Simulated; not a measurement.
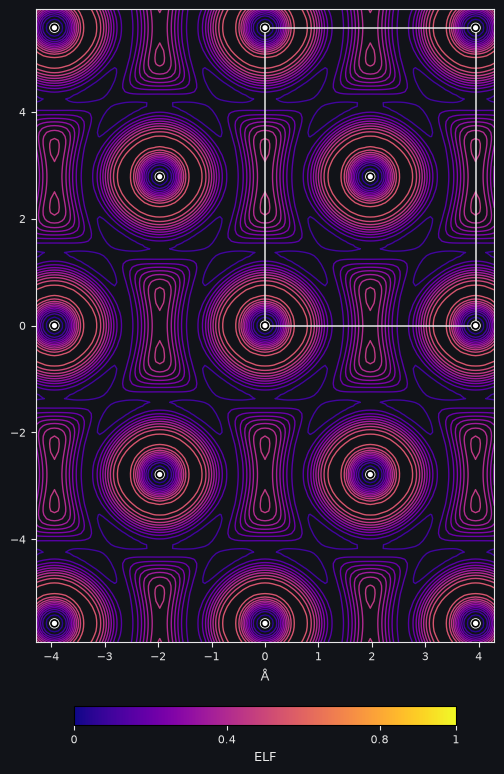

Tm. Electron localisation function on the (101) plane of the conventional cell. Circles mark the nuclei in the plane (Tm).

Space group Im-3m; a structure from a database of computed crystals, not necessarily the ambient phase; the SCF solution may not be the lowest one; site moments Tm: +1.2 μB (×2) in one cell of 2 atoms (parallel moments, as they must be, since the calculation's own cell holds one magnetic site); no Hubbard U on the f states and no spin–orbit coupling; spin-polarised.

These are results of Kohn-Sham DFT of a periodic cell, LDA, all-electron PAW datasets made for the crystal, not measurements.

In a PAW calculation such maps are meaningful between the atoms, not at the nuclei.

Input

```
crystal:
  lattice: { a: 3.94109989, b: 3.94109989, c: 3.94109989, alpha: 90.0, beta: 90.0, gamma: 90.0 }
  space_group: 229
  setting: { hermann_mauguin: Im-3m }
  reduce_to_primitive: true
  atoms:
    - { symbol: Tm, position: [0.0, 0.0, 0.0], spin: 2.0 }
kpoints:
  mp_grid: { grid: [10, 10, 10] }
scf:
  occupations: { method: fermi_dirac, width: 0.15 }
hamiltonian:
  xc: lda
  pseudopotentials: { kind: all_electron, datasets: crystal }
magnetization:
  spin_polarized: true
output:
  forces: true
  stress: true
  eigenvalues: true
  efg: {}
  elf: true
  volumetric_format: npy
```

Launched as:

```sh
dft run input.yaml --threads 2 --pin off --max-ram 6144MiB --backend cpu --events-out ev --progress --plain --runs-dir out
```

Below, planes, directions and counts refer to the conventional cell (a = 3.94 Å, b = 3.94 Å, c = 3.94 Å, α = 90.00°, β = 90.00°, γ = 90.00°).

Q: What do the fields say about this system?

A: Atoms in the plane: Tm. Tm–Tm (3.41 Å): the ELF is about 0.10 at the midpoint; no localised pair shows between them. The features right at Tm lie inside the PAW spheres, where the map follows smoothed inner orbitals and isn't to be read closely.

The run behind this took 8.6 s of wall time on 2 threads of Arm Neoverse V1, with a peak memory of 0.48 GiB. The host was shared with other jobs. The program was a development build.
